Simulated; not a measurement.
**Molecular dynamics, with input and output: InSiH5O4**

InSiH5O4, computed with RKS r2SCAN-d4/def2-SVP.

The geometry comes from this level: PBE0-D4/def2-TZVP. Figures and captions count atoms from 1; the log counts them from 0 in places.

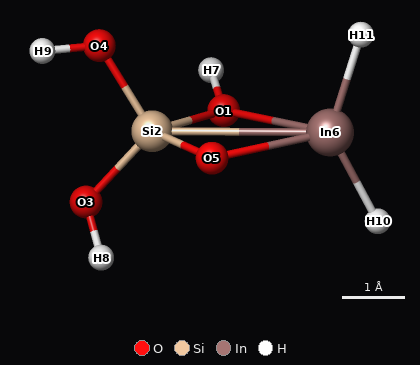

The input geometry (ball-and-stick view, seen on its broad side; atoms are numbered from 1 in the order of the input). Sticks mark near contacts. Bond lengths as drawn: H–In 1.71 Å, H–O 0.96 Å, In–O 2.08 to 2.42 Å, In–Si 2.92 Å and O–Si 1.59 to 1.69 Å.

Input file
```yaml
crystal:
  periodic: [false, false, false]
  atoms:
    - {symbol: O, position_ang: [0.020047, -0.933669, -0.784711]}
    - {symbol: Si, position_ang: [-0.212363, -0.191069, 0.718277]}
    - {symbol: O, position_ang: [0.596384, -0.938037, 1.926000]}
    - {symbol: O, position_ang: [-1.795106, -0.434367, 1.030638]}
    - {symbol: O, position_ang: [0.318127, 1.267187, 0.368114]}
    - {symbol: In, position_ang: [0.635046, 1.231757, -1.684639]}
    - {symbol: H, position_ang: [-0.553067, -1.661353, -1.033908]}
    - {symbol: H, position_ang: [1.483667, -0.612881, 2.086601]}
    - {symbol: H, position_ang: [-2.040486, -0.511675, 1.953295]}
    - {symbol: H, position_ang: [2.300572, 1.072378, -2.024467]}
    - {symbol: H, position_ang: [-0.752820, 1.711730, -2.555210]}
basis:
  gaussian: {orbitals: def2-SVP}
hamiltonian: {xc: {name: r2SCAN}, dispersion: d4}
md: {timestep: 0.5 fs, n_steps: 30, ensemble: nvt_langevin, temperature: 1000, initial_velocities: maxwell_boltzmann, friction: 0.01, seed: 107}
```

Machine: 4 threads of Arm Neoverse V2, 23 GiB of memory available, shared host.

Launch command:
```bash
dft run in.yaml --threads 4 --pin off --events-out ev --progress --plain --max-ram 11315MiB
```

Output
```
Functional definition: r2SCAN
  name "r2SCAN"
  cite "Furness, Kaplan, Ning, Perdew & Sun, J. Phys. Chem. Lett. 11, 8208 (2020) doi:10.1021/acs.jpclett.0c02405"
  cite "Furness, Kaplan, Ning, Perdew & Sun, J. Phys. Chem. Lett. 11, 9248 (2020) doi:10.1021/acs.jpclett.0c03077"
  parent r2scan
  parameter k0 = 0.174
  parameter k1 = 0.065
  parameter a1 = 4.9479
  exchange = r2scan_x(k0 = k0, k1 = k1, a1 = a1)
  correlation = r2scan_c
1374 factors; their error is unknown
mean field evaluation 1: about -21298.8274 eV, gradient 9.6e1 eV
mean field evaluation 2: about -21251.5384 eV, gradient 1.8e2 eV
mean field evaluation 4: about -21314.3591 eV, gradient 1.3e1 eV
mean field evaluation 8: about -21314.6622 eV, gradient 6.8e-2 eV
mean field evaluation 16: about -21314.6139 eV, gradient 3.9e-5 eV
mean field -21314.61392102 eV, -783.2976140333 hartree, gradient 3.9e-5 eV, S^2 0.000000; 0 other end points of the search recorded, 0 dependent functions left out
the calculation of the forces begins
reference -21314.61393741 eV, -783.2976146355 hartree; 36, 36 occupied and 89, 89 virtual orbitals, 1374 factors
md step     0: t =     0.00 fs  T =   909.1 K  F+E_penalty+E_count = -21314.68168918 eV  E_kin = 1.292600 eV  (28 SCF iters)
these checks for a lower state are left out or cut short: starts, cluster_reference, orbital_swaps, neighbouring_geometries, increment
1374 factors; their error is unknown
mean field -21314.59584835 eV, -783.2969498748 hartree, gradient 2.1e-5 eV, S^2 0.000000; 0 other end points of the search recorded, 0 dependent functions left out
the calculation of the forces begins
reference -21314.59586471 eV, -783.2969504760 hartree; 36, 36 occupied and 89, 89 virtual orbitals, 1374 factors
md step     1: t =     0.50 fs  T =   890.2 K  F+E_penalty+E_count = -21314.66354933 eV  E_kin = 1.265792 eV  (29 SCF iters, 3 dispersion substeps)
[... from here on the SCF iterations and repeated set-up lines of each step are left out, up to the last step ...]
md step     2: t =     1.00 fs  T =   834.7 K  F+E_penalty+E_count = -21314.62582818 eV  E_kin = 1.186805 eV  (29 SCF iters, 3 dispersion substeps)
md step     3: t =     1.50 fs  T =   776.1 K  F+E_penalty+E_count = -21314.59377171 eV  E_kin = 1.103517 eV  (29 SCF iters, 3 dispersion substeps)
md step     4: t =     2.00 fs  T =   788.6 K  F+E_penalty+E_count = -21314.58286499 eV  E_kin = 1.121274 eV  (29 SCF iters, 3 dispersion substeps)
md step     5: t =     2.50 fs  T =   762.9 K  F+E_penalty+E_count = -21314.58847029 eV  E_kin = 1.084721 eV  (29 SCF iters, 3 dispersion substeps)
md step     6: t =     3.00 fs  T =   791.6 K  F+E_penalty+E_count = -21314.59427437 eV  E_kin = 1.125533 eV  (30 SCF iters, 3 dispersion substeps)
md step     7: t =     3.50 fs  T =   756.1 K  F+E_penalty+E_count = -21314.58380124 eV  E_kin = 1.075041 eV  (30 SCF iters, 3 dispersion substeps)
md step     8: t =     4.00 fs  T =   682.3 K  F+E_penalty+E_count = -21314.54853830 eV  E_kin = 0.970199 eV  (30 SCF iters, 3 dispersion substeps)
md step     9: t =     4.50 fs  T =   599.2 K  F+E_penalty+E_count = -21314.49558357 eV  E_kin = 0.851939 eV  (30 SCF iters, 3 dispersion substeps)
md step    10: t =     5.00 fs  T =   564.9 K  F+E_penalty+E_count = -21314.43424602 eV  E_kin = 0.803142 eV  (30 SCF iters, 3 dispersion substeps)
md step    11: t =     5.50 fs  T =   511.8 K  F+E_penalty+E_count = -21314.37078531 eV  E_kin = 0.727661 eV  (30 SCF iters, 3 dispersion substeps)
md step    12: t =     6.00 fs  T =   501.5 K  F+E_penalty+E_count = -21314.31563855 eV  E_kin = 0.713128 eV  (30 SCF iters, 3 dispersion substeps)
md step    13: t =     6.50 fs  T =   498.2 K  F+E_penalty+E_count = -21314.27772959 eV  E_kin = 0.708301 eV  (30 SCF iters, 3 dispersion substeps)
md step    14: t =     7.00 fs  T =   470.8 K  F+E_penalty+E_count = -21314.26031335 eV  E_kin = 0.669456 eV  (31 SCF iters, 3 dispersion substeps)
md step    15: t =     7.50 fs  T =   479.3 K  F+E_penalty+E_count = -21314.25625679 eV  E_kin = 0.681467 eV  (31 SCF iters, 3 dispersion substeps)
md step    16: t =     8.00 fs  T =   467.9 K  F+E_penalty+E_count = -21314.25215442 eV  E_kin = 0.665242 eV  (30 SCF iters, 3 dispersion substeps)
md step    17: t =     8.50 fs  T =   467.7 K  F+E_penalty+E_count = -21314.23728740 eV  E_kin = 0.665034 eV  (31 SCF iters, 3 dispersion substeps)
md step    18: t =     9.00 fs  T =   422.6 K  F+E_penalty+E_count = -21314.20376206 eV  E_kin = 0.600831 eV  (29 SCF iters, 3 dispersion substeps)
md step    19: t =     9.50 fs  T =   403.8 K  F+E_penalty+E_count = -21314.14907793 eV  E_kin = 0.574109 eV  (31 SCF iters, 3 dispersion substeps)
md step    20: t =    10.00 fs  T =   382.0 K  F+E_penalty+E_count = -21314.08552811 eV  E_kin = 0.543178 eV  (31 SCF iters, 3 dispersion substeps)
md step    21: t =    10.50 fs  T =   305.0 K  F+E_penalty+E_count = -21314.03388429 eV  E_kin = 0.433693 eV  (31 SCF iters, 3 dispersion substeps)
md step    22: t =    11.00 fs  T =   290.0 K  F+E_penalty+E_count = -21314.02079947 eV  E_kin = 0.412370 eV  (31 SCF iters, 3 dispersion substeps)
md step    23: t =    11.50 fs  T =   308.8 K  F+E_penalty+E_count = -21314.04808525 eV  E_kin = 0.439075 eV  (31 SCF iters, 3 dispersion substeps)
md step    24: t =    12.00 fs  T =   357.2 K  F+E_penalty+E_count = -21314.08712158 eV  E_kin = 0.507818 eV  (31 SCF iters, 3 dispersion substeps)
md step    25: t =    12.50 fs  T =   431.0 K  F+E_penalty+E_count = -21314.11274602 eV  E_kin = 0.612779 eV  (30 SCF iters, 3 dispersion substeps)
md step    26: t =    13.00 fs  T =   434.7 K  F+E_penalty+E_count = -21314.11059092 eV  E_kin = 0.618122 eV  (30 SCF iters, 3 dispersion substeps)
md step    27: t =    13.50 fs  T =   387.8 K  F+E_penalty+E_count = -21314.08405486 eV  E_kin = 0.551393 eV  (30 SCF iters, 3 dispersion substeps)
md step    28: t =    14.00 fs  T =   352.5 K  F+E_penalty+E_count = -21314.05581711 eV  E_kin = 0.501234 eV  (31 SCF iters, 3 dispersion substeps)
md step    29: t =    14.50 fs  T =   338.4 K  F+E_penalty+E_count = -21314.03991236 eV  E_kin = 0.481090 eV  (31 SCF iters, 3 dispersion substeps)
these checks for a lower state are left out or cut short: starts, cluster_reference, orbital_swaps, neighbouring_geometries, increment
1374 factors; their error is unknown
mean field -21313.98150584 eV, -783.2743732040 hartree, gradient 1.1e-5 eV, S^2 0.000000; 0 other end points of the search recorded, 0 dependent functions left out
the calculation of the forces begins
reference -21313.98152222 eV, -783.2743738060 hartree; 36, 36 occupied and 89, 89 virtual orbitals, 1374 factors
1374 factors; their error is unknown
mean field evaluation 256: about -21314.0345 eV, gradient 1.2e-1 eV
mean field -21313.98150584 eV, -783.2743732040 hartree, gradient 1.1e-5 eV, S^2 0.000000; 1 other end points of the search recorded, 0 dependent functions left out
the calculation of the forces begins
reference -21313.98152222 eV, -783.2743738060 hartree; 36, 36 occupied and 89, 89 virtual orbitals, 1374 factors
md step    30: t =    15.00 fs  T =   373.4 K  F+E_penalty+E_count = -21314.04806767 eV  E_kin = 0.530955 eV  (31 SCF iters, 3 dispersion substeps)
```

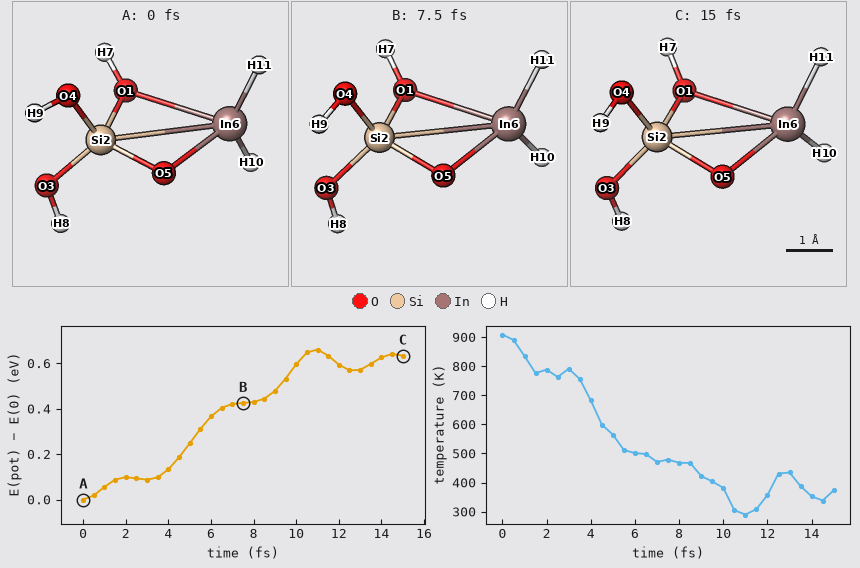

Frames of the molecular dynamics (ball-and-stick, seen at a tilt) above the curves, on which the letters mark them. The trajectory kept here has 31 frames over 15 fs. The temperature starts at 909 K, ranges from 290 to 909 K and averages 388 K over the second half. The potential energy ends 0.634 eV above its first value. After an unweighted best fit of the last frame on the first, the root-mean-square displacement is 0.19 Å.

```
Total energy: -21314.04808405 eV, -783.2768199083 hartree
Atom 0 at     0.119249    -0.959667    -0.843685 Å, force    -2.079410    -1.354020    -0.347718 eV/Å
Atom 1 at    -0.312929    -0.246962     0.718354 Å, force     2.452388     0.523530    -0.516342 eV/Å
Atom 2 at     0.649527    -0.938368     1.907868 Å, force    -1.677620    -0.361804    -0.228125 eV/Å
Atom 3 at    -1.929932    -0.565634     1.045255 Å, force     1.196924     0.917264     1.631097 eV/Å
Atom 4 at     0.376840     1.258157     0.421756 Å, force    -1.459065    -1.334340     0.052082 eV/Å
Atom 5 at     0.643855     1.276147    -1.638194 Å, force    -0.598047    -0.088861    -0.588178 eV/Å
Atom 6 at    -0.439508    -1.712291    -1.278604 Å, force     1.379350     1.984293     1.273817 eV/Å
Atom 7 at     1.577189    -0.716827     1.955097 Å, force     0.303937     0.369157    -0.201979 eV/Å
Atom 8 at    -2.041981    -0.297636     2.013859 Å, force    -0.155984    -0.600391    -1.694872 eV/Å
Atom 9 at     2.197661     1.357456    -2.285106 Å, force     0.671714    -0.023972     0.127002 eV/Å
Atom 10 at    -0.645488     1.578364    -2.804110 Å, force    -0.034186    -0.030856     0.493216 eV/Å
Dipole moment:    -0.079715    -0.281131     0.079227 e Å
```

Trajectory as extended XYZ (Å, eV, eV/Å), 9 of the 31 frames kept, from step=0 to step=30
```
11
Properties=species:S:1:pos:R:3:forces:R:3 step=0 time_fs=0.0 energy=-21314.68169 temperature=909.1
O     0.0200   -0.9337   -0.7847    0.2672   0.0278  -0.5268
Si   -0.2124   -0.1911    0.7183   -0.0852  -0.0968   0.3076
O     0.5964   -0.9380    1.9260    0.0715  -0.4112   0.4465
O    -1.7951   -0.4344    1.0306   -0.5519  -0.1054  -0.1874
O     0.3181    1.2672    0.3681    0.2555   0.8025   0.0580
In    0.6350    1.2318   -1.6846    0.0413  -0.0371  -0.2424
H    -0.5531   -1.6614   -1.0339   -0.2069  -0.2799  -0.1133
H     1.4837   -0.6129    2.0866    0.2748   0.0974   0.0548
H    -2.0405   -0.5117    1.9533   -0.0802  -0.0162   0.2749
H     2.3006    1.0724   -2.0245    0.0878  -0.0055  -0.0211
H    -0.7528    1.7117   -2.5552   -0.0739   0.0246  -0.0508
11
Properties=species:S:1:pos:R:3:forces:R:3 step=4 time_fs=2.0 energy=-21314.58287 temperature=788.6
O     0.0383   -0.9475   -0.7995    1.4550   2.0888   0.5311
Si   -0.2341   -0.1968    0.7092    0.9737  -0.3633   0.3668
O     0.6088   -0.9442    1.9272   -0.2181  -0.0708   0.0098
O    -1.8146   -0.4551    1.0310   -0.0252   0.0041  -1.3437
O     0.3308    1.2630    0.3720   -0.0457   0.4720   0.0616
In    0.6349    1.2384   -1.6778    0.6768  -0.0999  -0.4646
H    -0.4927   -1.6495   -1.0719   -1.5514  -2.0751  -0.7941
H     1.5141   -0.6497    2.0867   -0.1322   0.0748  -0.1154
H    -1.9624   -0.4811    1.9563   -0.5295  -0.0996   1.5971
H     2.3354    1.1263   -2.1075   -0.4062   0.0161   0.1883
H    -0.7146    1.6800   -2.6189   -0.1974   0.0531  -0.0369
11
Properties=species:S:1:pos:R:3:forces:R:3 step=8 time_fs=4.0 energy=-21314.54854 temperature=682.3
O     0.0571   -0.9553   -0.8127   -0.4771  -0.1114  -0.1175
Si   -0.2569   -0.2017    0.7042    2.0177  -0.4676   0.3502
O     0.6219   -0.9472    1.9316   -0.5729   0.1463  -0.3380
O    -1.8364   -0.4746    1.0270   -0.1268   0.0503   0.9571
O     0.3444    1.2626    0.3794   -0.3825   0.0610   0.0705
In    0.6349    1.2446   -1.6704    0.8715  -0.0903  -0.6847
H    -0.4956   -1.7012   -1.1144    0.2616   0.3813   0.1899
H     1.5421   -0.6850    2.0900   -0.4119   0.1087  -0.2581
H    -1.9115   -0.4497    2.0041   -0.3898  -0.1145  -0.5622
H     2.3470    1.1835   -2.1727   -0.6020  -0.0020   0.3332
H    -0.6864    1.6547   -2.6801   -0.1879   0.0383   0.0595
11
Properties=species:S:1:pos:R:3:forces:R:3 step=11 time_fs=5.5 energy=-21314.37078 temperature=511.8
O     0.0685   -0.9593   -0.8220   -1.5395  -1.3277  -0.4978
Si   -0.2730   -0.2039    0.7030    2.6065  -0.5909   0.2560
O     0.6303   -0.9477    1.9341   -1.6440   0.0282  -0.6737
O    -1.8524   -0.4873    1.0253    0.0190   0.1872   1.7818
O     0.3545    1.2605    0.3855   -0.5996  -0.1497   0.0686
In    0.6354    1.2488   -1.6655    0.8266  -0.1033  -0.7706
H    -0.5003   -1.7389   -1.1534    1.2457   1.7865   0.8257
H     1.5402   -0.7028    2.0913    0.3002   0.3586  -0.1809
H    -1.8890   -0.4260    2.0227   -0.4775  -0.2119  -1.3078
H     2.3351    1.2186   -2.2044   -0.5399  -0.0164   0.3765
H    -0.6670    1.6309   -2.7186   -0.1975   0.0394   0.1223
11
Properties=species:S:1:pos:R:3:forces:R:3 step=15 time_fs=7.5 energy=-21314.25626 temperature=479.3
O     0.0798   -0.9659   -0.8330   -1.4623  -0.8982  -0.1406
Si   -0.2918   -0.2092    0.7041    3.3045  -0.5468  -0.0763
O     0.6427   -0.9461    1.9323   -2.8483  -0.1641  -0.9613
O    -1.8718   -0.5042    1.0280    0.3948   0.2462   0.7391
O     0.3647    1.2595    0.3946   -0.9046  -0.4873   0.0675
In    0.6357    1.2543   -1.6588    0.5371  -0.1080  -0.7877
H    -0.4741   -1.7355   -1.1860    1.0369   1.5457   0.7894
H     1.5418   -0.7185    2.0845    1.1411   0.6249  -0.0844
H    -1.8628   -0.3932    1.9985   -0.7602  -0.2136  -0.1132
H     2.2945    1.2590   -2.2366   -0.2282  -0.0332   0.3560
H    -0.6451    1.6040   -2.7613   -0.2107   0.0343   0.2114
11
Properties=species:S:1:pos:R:3:forces:R:3 step=19 time_fs=9.5 energy=-21314.14908 temperature=403.8
O     0.0880   -0.9719   -0.8434    0.3679   2.0080   1.4716
Si   -0.3054   -0.2169    0.7080    3.7088  -0.2935  -0.4324
O     0.6495   -0.9488    1.9286   -1.4860   0.1753  -0.7112
O    -1.8922   -0.5189    1.0340    0.7872   0.1108  -0.9004
O     0.3721    1.2625    0.4023   -1.2068  -0.9159   0.1009
In    0.6378    1.2607   -1.6530   -0.0407  -0.0659  -0.7755
H    -0.4187   -1.6814   -1.1885   -0.9477  -1.2470  -0.5412
H     1.5789   -0.7209    2.0789   -0.4312   0.2766  -0.3858
H    -1.8656   -0.3574    1.9670   -0.8930   0.0084   1.5571
H     2.2451    1.2992   -2.2531    0.2426  -0.0435   0.2400
H    -0.6443    1.5963   -2.7905   -0.1012  -0.0133   0.3769
11
Properties=species:S:1:pos:R:3:forces:R:3 step=22 time_fs=11.0 energy=-21314.02080 temperature=290.0
O     0.0944   -0.9715   -0.8468    1.1638   3.2432   2.2072
Si   -0.3110   -0.2245    0.7108    3.6244  -0.0685  -0.5230
O     0.6522   -0.9477    1.9244   -0.4635   0.3416  -0.4768
O    -1.9062   -0.5316    1.0381    1.0790   0.1678  -0.8315
O     0.3752    1.2637    0.4072   -1.3582  -1.1405   0.1168
In    0.6399    1.2652   -1.6485   -0.4095  -0.0331  -0.7792
H    -0.3934   -1.6576   -1.2023   -1.8144  -2.4729  -1.1992
H     1.6046   -0.7136    2.0671   -1.4626   0.0331  -0.5456
H    -1.8915   -0.3373    1.9681   -0.8672   0.0255   1.3655
H     2.2191    1.3160   -2.2646    0.5040  -0.0421   0.1627
H    -0.6476    1.6033   -2.8071    0.0042  -0.0542   0.5031
11
Properties=species:S:1:pos:R:3:forces:R:3 step=26 time_fs=13.0 energy=-21314.11059 temperature=434.7
O     0.1058   -0.9661   -0.8458   -0.9568   0.2153   0.5806
Si   -0.3150   -0.2353    0.7151    3.1707   0.1951  -0.4962
O     0.6526   -0.9444    1.9172   -1.0531   0.0433  -0.4326
O    -1.9207   -0.5490    1.0414    1.1866   0.7319   1.3318
O     0.3779    1.2615    0.4148   -1.4468  -1.2835   0.0893
In    0.6417    1.2708   -1.6435   -0.6677  -0.0427  -0.7098
H    -0.4164   -1.6926   -1.2476    0.2825   0.5170   0.4041
H     1.5941   -0.7166    2.0169   -0.6877   0.1914  -0.3635
H    -1.9553   -0.3089    2.0102   -0.5646  -0.4646  -1.0865
H     2.1986    1.3406   -2.2805    0.6786  -0.0341   0.1115
H    -0.6530    1.5996   -2.8138    0.0584  -0.0690   0.5714
11
Properties=species:S:1:pos:R:3:forces:R:3 step=30 time_fs=15.0 energy=-21314.04807 temperature=373.4
O     0.1192   -0.9597   -0.8437   -2.0794  -1.3540  -0.3477
Si   -0.3129   -0.2470    0.7184    2.4524   0.5235  -0.5163
O     0.6495   -0.9384    1.9079   -1.6776  -0.3618  -0.2281
O    -1.9299   -0.5656    1.0453    1.1969   0.9173   1.6311
O     0.3768    1.2582    0.4218   -1.4591  -1.3343   0.0521
In    0.6439    1.2761   -1.6382   -0.5980  -0.0889  -0.5882
H    -0.4395   -1.7123   -1.2786    1.3794   1.9843   1.2738
H     1.5772   -0.7168    1.9551    0.3039   0.3692  -0.2020
H    -2.0420   -0.2976    2.0139   -0.1560  -0.6004  -1.6949
H     2.1977    1.3575   -2.2851    0.6717  -0.0240   0.1270
H    -0.6455    1.5784   -2.8041   -0.0342  -0.0309   0.4932
```

Key numbers

| quantity | value |
| --- | --- |
| outcome | finished |
| mean temperature over the second half | 388 K |
| trajectory | 30 steps, 15 fs |
| ensemble | nvt_langevin |
| temperature in the input | 1000 K |
| time step | 0.5 fs |
| potential energy (last step) | −21314.0481 eV |
| mean-field energy (last step) | −21313.9815 eV |
| dispersion energy (last step) | −0.0666 eV |
| SCF solution under orbital rotations (last step) | stable |
| largest force (length of the vector) (last step) | 2.732 eV/Å |
| dipole moment (last step) | 1.45 D |
| wall time | 83 s (CPU time 5.3 min) |
| peak memory | 0.55 GiB |

So short a trajectory is not equilibrated. The logged temperature at the start can lie below the typed one, since it is counted over all degrees of freedom. The temperature stays far from the 1000 K of the thermostat over the second half: the run isn't equilibrated.
